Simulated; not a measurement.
**KCeS2: density, localisation and related maps**

Input file:

```
crystal:
  lattice:
    - [2.1179186841, 1.2227809224, 7.3250765712]
    - [-2.1179186841, 1.2227809224, 7.3250765712]
    - [0.0, -2.4455618448, 7.3250765712]
  atoms:
    - { symbol: Ce, position: [0.0, 0.0, 0.0], spin: 1.0 }
    - { symbol: K, position: [0.5, 0.5, 0.5] }
    - { symbol: S, position: [0.73611808, 0.73611808, 0.73611808] }
    - { symbol: S, position: [0.26388192, 0.26388192, 0.26388192] }
hamiltonian:
  xc: lda
  pseudopotentials: { kind: paw }
magnetization:
  spin_polarized: true
kpoints:
  mp_grid: { grid: [7, 7, 7] }
  band_path:
    path:
      - [[0.0, 0.0, 0.0], [0.5, 0.0, 0.0], [0.5, 0.1852439289, -0.1852439289]]
      - [[0.8147560711, 0.5, 0.1852439289], [0.5, 0.5, 0.5], [0.0, 0.0, 0.0], [0.3426219645, 0.0, -0.3426219645]]
      - [[0.6573780355, 0.3426219645, 0.0], [0.5, 0.5, 0.0], [0.6573780355, 0.6573780355, 0.1852439289], [0.5, 0.5, 0.5]]
      - [[0.5, 0.0, 0.0], [0.8147560711, 0.3426219645, 0.3426219645]]
    npoints: 14
scf:
  occupations: { method: fermi_dirac, width: 0.05 }
  n_extra_bands: 10
output:
  forces: true
  stress: true
  eigenvalues: true
  fatbands: true
  write_density: true
  write_potential: true
  elf: true
  volumetric_format: npy
```

Run with:

```sh
dft run input.yaml --threads 2 --pin off --max-ram 5120MiB --backend cpu --events-out ev --progress --plain --runs-dir out
```

Below, planes, directions and counts refer to the conventional cell (a = 4.24 Å, b = 4.24 Å, c = 21.98 Å, α = 90.00°, β = 90.00°, γ = 120.00°).

Space group R-3m; a structure from a database of computed crystals, not necessarily the ambient phase; computed pressure about −4 GPa in this cell; the SCF solution may not be the lowest one; no Hubbard U on the f states and no spin–orbit coupling; spin-polarised.

Level of theory: Kohn-Sham DFT of a periodic cell, LDA, built-in PAW.

In a PAW calculation such maps are meaningful between the atoms, not at the nuclei.

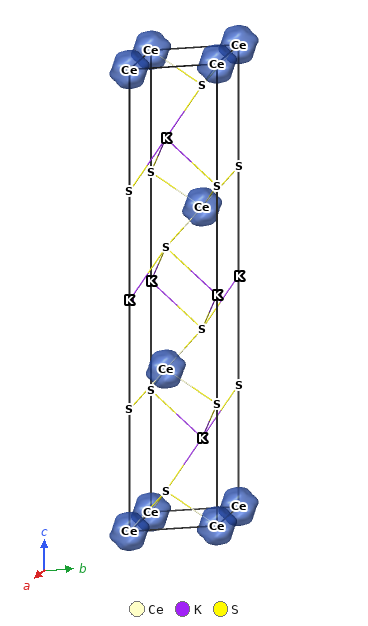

Figure 1. Isosurface of the spin density (up minus down) at +0.06 e/Å³ (blue), seen at an oblique angle. Sticks mark near contacts.

Where is the spin, and how is it ordered?

The spin density sits on Ce: +0.9 μB (×3) in one cell of 12 atoms: parallel moments, as they must be, since the calculation's own cell holds one magnetic site. The cell of the calculation (4 atoms) carries 1.0 μB of net spin moment.

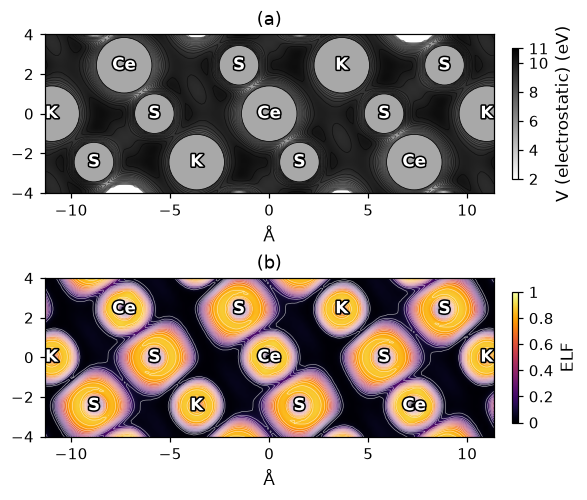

Figure 2. (a) electrostatic potential energy of an electron; (b) electron localisation function on the (110) plane of the conventional cell. Grey discs cover the atomic cores in the potential map.

Interpret the plot.

The section cuts through Ce, K and S sites.
Ce–S (2.88 Å): the ELF peaks at about 0.85 in the valence shell of S, 0.8 Å from its nucleus, and drops to about 0.20 between the two atoms; no localised pair shows between them.
K–S (3.25 Å): the ELF peaks at about 0.85 in the valence shell of S, 0.9 Å from its nucleus, and drops to about 0.05 between the two atoms; no shared electron pair shows on this line.
The features right at Ce and K lie inside the PAW spheres, where the map follows smoothed inner orbitals and isn't to be read closely.
Outside the cores the potential energy rises away from the atoms and is highest about 1.8 Å from the nearest atoms; its zero is arbitrary.

The LDA band structure behind this (4 atoms in its input) needed 25 s of wall time on 2 threads of Arm Neoverse V2, with a peak memory of 0.6 GiB. The host was shared with other jobs. The program was a development build.
